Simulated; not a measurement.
# W₂N₃: crystal structure

W₂N₃, monoclinic, space group Cm (No. 8); a = 5.021 Å, b = 8.642 Å, c = 5.366 Å and β = 108.3°. This is the relaxed structure, by PBE.

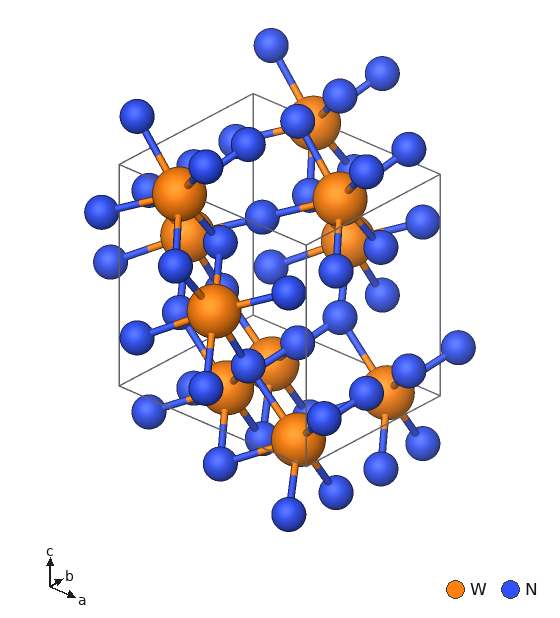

The frame is the conventional cell. Atoms beyond the cell are drawn where they complete the neighbours of those inside.

Of the 8 W atoms in the cell, 6 have six N neighbours, 2.07–2.13 Å away, at the corners of a trigonal prism. The other 2 have six N neighbours, three at 1.99–2.02 Å and three at 2.11–2.12 Å, at the corners of a distorted octahedron. Each N is bound to four W. Taken together, the bonds run through the whole crystal in three dimensions.

The conventional cell holds 4 formula units in 221.0 Å³, which makes a density of 12.31 g/cm³. The run says nothing on whether this crystal structure is the stable one.

Run time: 7.8 min on 1 thread of Intel Xeon Platinum 8488C (Sapphire Rapids), shared host (cell relaxation, PBE, W2N3, 10 atoms, k-mesh 9×9×8, cutoff 420 eV).
